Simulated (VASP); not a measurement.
**Single-point calculation of Si8HO16 (part 1 of 3)**

- system: Si8HO16 (defect cell, 50 atoms in the cell)
- method: Kohn-Sham DFT of a periodic cell, r2SCAN, VASP PAW PBE potentials, recommended, no spin polarisation (VASP 6.6.1)

The structure derives from an entry of the Crystallography Open Database.

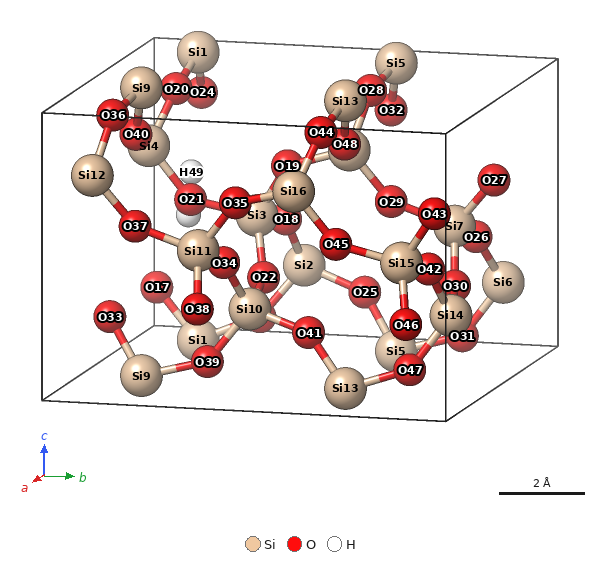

Fig. 1: The structure as given in the input (ball-and-stick view of the cell of the calculation, seen slightly off an axis; atoms are numbered from 1 in the order of the input).

## Summary

| quantity | value |
| --- | --- |
| outcome | converged |
| electrons treated | 258 |
| free energy | −482.2442 eV |
| Fermi energy | 0.202 eV |
| gap on the k-point mesh | 5.99 eV |
| pressure | −3.93 GPa |
| largest force (length of the vector) | 4.754 eV/Å |
| hardware | 1 thread of Intel Xeon (Sapphire Rapids), 64 GiB of memory available, shared host |
| wall time | 14 min |
| peak memory | 0.63 GiB |

## Notes

The k-point mesh is coarse for a cell of this size, so the results may not be converged.

## INCAR
```
  PREC = Accurate
  ENCUT = 450
  EDIFF = 1E-7
  ISMEAR = 0
  SIGMA = 0.02
  LREAL = False
  LASPH = True
  NELM = 80
  ALGO = Normal
  ISIF = 2
  LWAVE = False
  LCHARG = False
  METAGGA = R2SCAN
  LMIXTAU = True
```

## KPOINTS
```
regular mesh
0
Gamma
  1 1 2
```

## POSCAR
```
Si8HO16
1.0
    9.9640000000      0.0000000000      0.0000000000
    0.0000000000      9.9640000000      0.0000000000
    0.0000000000      0.0000000000      6.9630000000
Si O H
16 32 2
Direct
    0.1506395200      0.1506395200      0.0000000000
    0.0974646900      0.3987570900      0.2640236700
    0.3527322600      0.3527322600      0.5000000000
    0.3987570900      0.0974646900      0.7359763300
    0.1464893500      0.6403929100      0.9962370800
    0.0944306000      0.8908652200      0.2390843400
    0.3422302600      0.8391275300      0.4956481500
    0.4025021700      0.5948549500      0.7580892000
    0.6403929100      0.1464893500      0.0037629200
    0.5948549500      0.4025021700      0.2419108000
    0.8391275300      0.3422302600      0.5043518500
    0.8908652200      0.0944306000      0.7609156600
    0.6561097000      0.6561097000      0.0000000000
    0.5955967400      0.9005644700      0.2558786800
    0.8484063400      0.8484063400      0.5000000000
    0.9005644700      0.5955967400      0.7441213200
    0.1287337500      0.0421453200      0.1696319400
    0.1957050700      0.3798273300      0.4487402100
    0.3929239100      0.4392111100      0.6897039500
    0.3001828800      0.1375242500      0.9119246200
    0.3798273300      0.1957050700      0.5512597900
    0.4392111100      0.3929239100      0.3102960500
    0.1375242500      0.3001828800      0.0880753800
    0.0421453200      0.1287337500      0.8303680600
    0.1080272300      0.5514782000      0.1840836800
    0.1888087100      0.8493861700      0.4195847900
    0.3691822200      0.9440088500      0.6701061500
    0.3041032900      0.6205297500      0.9412935800
    0.3632761600      0.6879190100      0.5755260600
    0.4418169200      0.8667509400      0.3154064800
    0.1183202500      0.7959686700      0.0526693000
    0.0575679600      0.6025790300      0.8076677700
    0.6025790300      0.0575679600      0.1923322300
    0.6879190100      0.3632761600      0.4244739400
    0.8667509400      0.4418169200      0.6845935200
    0.7959686700      0.1183202500      0.9473307000
    0.8493861700      0.1888087100      0.5804152100
    0.9440088500      0.3691822200      0.3298938500
    0.6205297500      0.3041032900      0.0587064200
    0.5514782000      0.1080272300      0.8159163200
    0.6260982400      0.5562391700      0.1791672500
    0.6921367100      0.8720022700      0.4401481500
    0.8841265000      0.9396707800      0.6872777900
    0.8100544500      0.6379962700      0.9285106600
    0.8720022700      0.6921367100      0.5598518500
    0.9396707800      0.8841265000      0.3127222100
    0.6379962700      0.8100544500      0.0714893400
    0.5562391700      0.6260982400      0.8208327500
    0.1194251300      0.1251096900      0.5737383700
    0.1251096900      0.1194251300      0.4262616300
```

Command:
```bash
cat potpaw_PBE.64/Si/POTCAR potpaw_PBE.64/O/POTCAR potpaw_PBE.64/H/POTCAR > POTCAR
mpirun -np 1 vasp_std > vasp.out
```

## OSZICAR
```
N       E                     dE             d eps       ncg     rms          rms(c)
DAV:   1     0.153548975088E+04    0.15355E+04   -0.12660E+05   636   0.138E+03
DAV:   2    -0.461902067457E+03   -0.19974E+04   -0.19587E+04   754   0.343E+02
DAV:   3    -0.607380471747E+03   -0.14548E+03   -0.14490E+03   728   0.101E+02
DAV:   4    -0.609805589008E+03   -0.24251E+01   -0.24188E+01   712   0.138E+01
DAV:   5    -0.609869564504E+03   -0.63975E-01   -0.63913E-01   728   0.207E+00    0.586E+01
DAV:   6    -0.518368637702E+03    0.91501E+02   -0.15241E+02   696   0.275E+01    0.324E+01
DAV:   7    -0.480926446447E+03    0.37442E+02   -0.88520E+00   728   0.104E+01    0.116E+01
DAV:   8    -0.516906063069E+03   -0.35980E+02   -0.14780E+01   680   0.100E+01    0.646E+00
DAV:   9    -0.477326638558E+03    0.39579E+02   -0.10805E+01   664   0.825E+00    0.259E+00
DAV:  10    -0.479157648127E+03   -0.18310E+01   -0.16215E+00   656   0.414E+00    0.205E+00
DAV:  11    -0.479322991570E+03   -0.16534E+00   -0.95959E-02   696   0.875E-01    0.136E+00
DAV:  12    -0.481937028069E+03   -0.26140E+01   -0.17661E+00   645   0.448E+00    0.514E-01
DAV:  13    -0.482174815042E+03   -0.23779E+00   -0.10363E-01   664   0.134E+00    0.419E-01
DAV:  14    -0.482172761956E+03    0.20531E-02   -0.21652E-02   728   0.522E-01    0.145E-01
DAV:  15    -0.482232366006E+03   -0.59604E-01   -0.11750E-02   680   0.447E-01    0.818E-02
DAV:  16    -0.482240573355E+03   -0.82073E-02   -0.19585E-03   680   0.179E-01    0.642E-02
DAV:  17    -0.482243117933E+03   -0.25446E-02   -0.53003E-04   664   0.981E-02    0.315E-02
DAV:  18    -0.482243618643E+03   -0.50071E-03   -0.35569E-04   680   0.602E-02    0.254E-02
DAV:  19    -0.482243577198E+03    0.41445E-04   -0.44559E-05   680   0.256E-02    0.136E-02
DAV:  20    -0.482244171139E+03   -0.59394E-03   -0.15604E-04   664   0.559E-02    0.737E-03
DAV:  21    -0.482244211350E+03   -0.40211E-04   -0.13909E-05   712   0.152E-02    0.351E-03
DAV:  22    -0.482244224661E+03   -0.13311E-04   -0.16651E-06   712   0.566E-03    0.292E-03
DAV:  23    -0.482244223536E+03    0.11242E-05   -0.55648E-06   664   0.877E-03    0.296E-03
DAV:  24    -0.482244229212E+03   -0.56761E-05   -0.20282E-06   664   0.599E-03    0.704E-04
DAV:  25    -0.482244229101E+03    0.11116E-06   -0.37455E-07   552   0.261E-03    0.783E-04
DAV:  26    -0.482244230396E+03   -0.12948E-05   -0.41408E-07   544   0.234E-03    0.510E-04
DAV:  27    -0.482244230398E+03   -0.15207E-08   -0.27696E-08   464   0.653E-04
   1 F= -.48224423E+03 E0= -.48224423E+03  d E =-.159876E-14
```

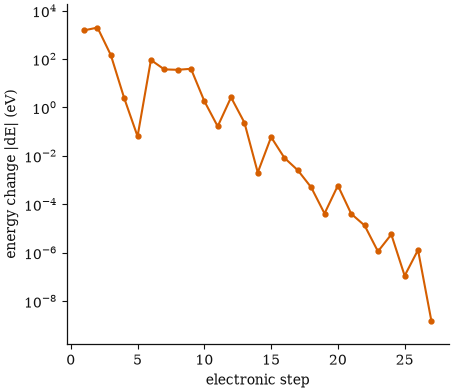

Fig. 2: Convergence of the self-consistent field: energy change |dE| against the electronic step. It takes 27 electronic steps. The density is held fixed in the first few steps, and dE rises again when its update begins.

## Parts of OUTCAR
```
PREC = Accurate
   ENCUT = 450
   EDIFF = 1E-7
   ISMEAR = 0
   LREAL = False
   LASPH = True
   NELM = 80
   ISIF = 2
   METAGGA = R2SCAN

 ion  position               nearest neighbor table
   1  0.151  0.151  0.000-  17 1.62  24 1.62  23 1.62  20 1.62   2 3.13   4 3.13   6 3.13  12 3.13

   2  0.097  0.399  0.264-  23 1.62  38 1.62  25 1.62  18 1.63   3 3.06   5 3.08  11 3.12   1 3.13

   3  0.353  0.353  0.500-  19 1.63  22 1.63  21 1.63  18 1.63   8 3.05  10 3.05   2 3.06   4 3.06

   4  0.399  0.097  0.736-  20 1.62  27 1.62  40 1.62  21 1.63   3 3.06   9 3.08   7 3.12   1 3.13

   5  0.146  0.640  0.996-  31 1.62  25 1.63  32 1.63  28 1.63  16 3.05   6 3.06   8 3.08   2 3.08

   6  0.094  0.891  0.239-  17 1.62  26 1.62  31 1.62  46 1.63   5 3.06  15 3.08   7 3.09   1 3.13

   7  0.342  0.839  0.496-  29 1.62  26 1.62  30 1.62  27 1.62  14 3.09   6 3.09   8 3.10   4 3.12

   8  0.403  0.595  0.758-  29 1.62  48 1.62  19 1.63  28 1.63   3 3.05   5 3.08  13 3.10   7 3.10

   9  0.640  0.146  0.004-  36 1.62  40 1.63  33 1.63  39 1.63  14 3.05  12 3.06  10 3.08   4 3.08

  10  0.595  0.403  0.242-  34 1.62  41 1.62  22 1.63  39 1.63   3 3.05   9 3.08  13 3.10  11 3.10

  11  0.839  0.342  0.504-  34 1.62  37 1.62  35 1.62  38 1.62  16 3.09  12 3.09  10 3.10   2 3.12

  12  0.891  0.094  0.761-  24 1.62  37 1.62  36 1.62  43 1.63   9 3.06  15 3.08  11 3.09   1 3.13

  13  0.656  0.656  0.000-  44 1.62  47 1.62  41 1.62  48 1.62  14 3.08  16 3.08   8 3.10  10 3.10

  14  0.596  0.901  0.256-  30 1.62  47 1.62  33 1.63  42 1.63   9 3.05  13 3.08  15 3.08   7 3.09

  15  0.848  0.848  0.500-  42 1.63  45 1.63  43 1.63  46 1.63   6 3.08  12 3.08  14 3.08  16 3.08

  16  0.901  0.596  0.744-  35 1.62  44 1.62  32 1.63  45 1.63   5 3.05  13 3.08  15 3.08  11 3.09

  17  0.129  0.042  0.170-   1 1.62   6 1.62
  18  0.196  0.380  0.449-   2 1.63   3 1.63
  19  0.393  0.439  0.690-   8 1.63   3 1.63
  20  0.300  0.138  0.912-   1 1.62   4 1.62
  21  0.380  0.196  0.551-   4 1.63   3 1.63
  22  0.439  0.393  0.310-  10 1.63   3 1.63
  23  0.138  0.300  0.088-   1 1.62   2 1.62
  24  0.042  0.129  0.830-   1 1.62  12 1.62
  25  0.108  0.551  0.184-   2 1.62   5 1.63
  26  0.189  0.849  0.420-   7 1.62   6 1.62
  27  0.369  0.944  0.670-   4 1.62   7 1.62
  28  0.304  0.621  0.941-   5 1.63   8 1.63
  29  0.363  0.688  0.576-   7 1.62   8 1.62
  30  0.442  0.867  0.315-  14 1.62   7 1.62
  31  0.118  0.796  0.053-   6 1.62   5 1.62
  32  0.058  0.603  0.808-  16 1.63   5 1.63
  33  0.603  0.058  0.192-  14 1.63   9 1.63
  34  0.688  0.363  0.424-  11 1.62  10 1.62
  35  0.867  0.442  0.685-  16 1.62  11 1.62
  36  0.796  0.118  0.947-  12 1.62   9 1.62
  37  0.849  0.189  0.580-  11 1.62  12 1.62
  38  0.944  0.369  0.330-   2 1.62  11 1.62
  39  0.621  0.304  0.059-   9 1.63  10 1.63
  40  0.551  0.108  0.816-   4 1.62   9 1.63
  41  0.626  0.556  0.179-  10 1.62  13 1.62
  42  0.692  0.872  0.440-  14 1.63  15 1.63
  43  0.884  0.940  0.687-  12 1.63  15 1.63
  44  0.810  0.638  0.929-  13 1.62  16 1.62
  45  0.872  0.692  0.560-  16 1.63  15 1.63
  46  0.940  0.884  0.313-   6 1.63  15 1.63
  47  0.638  0.810  0.071-  13 1.62  14 1.62
  48  0.556  0.626  0.821-   8 1.62  13 1.62
  49  0.119  0.125  0.574-
  50  0.125  0.119  0.426-

  LATTYP: Found a simple tetragonal cell.
 ALAT       =     9.9640000000
 C/A-ratio  =     0.6988157367

  Lattice vectors:

 A1 = (   9.9640000000,   0.0000000000,   0.0000000000)
 A2 = (   0.0000000000,   9.9640000000,   0.0000000000)
 A3 = (   0.0000000000,   0.0000000000,   6.9630000000)

Analysis of symmetry for initial positions (statically):
=====================================================================
 Subroutine PRICEL returns:
 Original cell was already a primitive cell.

 Routine SETGRP: Setting up the symmetry group for a
 simple tetragonal supercell.

 Subroutine GETGRP returns: Found  2 space group operations
 (whereof  2 operations were pure point group operations)
 out of a pool of 16 trial point group operations.

The static configuration has the point symmetry C_2 .

Analysis of symmetry for dynamics (positions and initial velocities):
=====================================================================
 Subroutine PRICEL returns:
 Original cell was already a primitive cell.

 Routine SETGRP: Setting up the symmetry group for a
 simple tetragonal supercell.

 Subroutine GETGRP returns: Found  2 space group operations
 (whereof  2 operations were pure point group operations)
 out of a pool of 16 trial point group operations.

The dynamic configuration has the point symmetry C_2 .

 Subroutine INISYM returns: Found  2 space group operations
 (whereof  2 operations are pure point group operations),
 and found     1 'primitive' translations

----------------------------------------------------------------------------------------

                                     Primitive cell

  volume of cell :     691.2957

  direct lattice vectors                    reciprocal lattice vectors
     9.964000000  0.000000000  0.000000000     0.100361301  0.000000000  0.000000000
     0.000000000  9.964000000  0.000000000     0.000000000  0.100361301  0.000000000
     0.000000000  0.000000000  6.963000000     0.000000000  0.000000000  0.143616257

  length of vectors
     9.964000000  9.964000000  6.963000000     0.100361301  0.100361301  0.143616257

  position of ions in fractional coordinates (direct lattice)
     0.150639520  0.150639520  0.000000000
     0.097464690  0.398757090  0.264023670
     0.352732260  0.352732260  0.500000000
     0.398757090  0.097464690  0.735976330
     0.146489350  0.640392910  0.996237080
     0.094430600  0.890865220  0.239084340
     0.342230260  0.839127530  0.495648150
     0.402502170  0.594854950  0.758089200
     0.640392910  0.146489350  0.003762920
     0.594854950  0.402502170  0.241910800
     0.839127530  0.342230260  0.504351850
     0.890865220  0.094430600  0.760915660
     0.656109700  0.656109700  0.000000000
     0.595596740  0.900564470  0.255878680
     0.848406340  0.848406340  0.500000000
     0.900564470  0.595596740  0.744121320
     0.128733750  0.042145320  0.169631940
     0.195705070  0.379827330  0.448740210
     0.392923910  0.439211110  0.689703950
     0.300182880  0.137524250  0.911924620
     0.379827330  0.195705070  0.551259790
     0.439211110  0.392923910  0.310296050
     0.137524250  0.300182880  0.088075380
     0.042145320  0.128733750  0.830368060
     0.108027230  0.551478200  0.184083680
     0.188808710  0.849386170  0.419584790
     0.369182220  0.944008850  0.670106150
     0.304103290  0.620529750  0.941293580
     0.363276160  0.687919010  0.575526060
     0.441816920  0.866750940  0.315406480
     0.118320250  0.795968670  0.052669300
     0.057567960  0.602579030  0.807667770
     0.602579030  0.057567960  0.192332230
     0.687919010  0.363276160  0.424473940
     0.866750940  0.441816920  0.684593520
     0.795968670  0.118320250  0.947330700
     0.849386170  0.188808710  0.580415210
     0.944008850  0.369182220  0.329893850
     0.620529750  0.304103290  0.058706420
     0.551478200  0.108027230  0.815916320
     0.626098240  0.556239170  0.179167250
     0.692136710  0.872002270  0.440148150
     0.884126500  0.939670780  0.687277790
     0.810054450  0.637996270  0.928510660
     0.872002270  0.692136710  0.559851850
     0.939670780  0.884126500  0.312722210
     0.637996270  0.810054450  0.071489340
     0.556239170  0.626098240  0.820832750
     0.119425130  0.125109690  0.573738370
     0.125109690  0.119425130  0.426261630
```
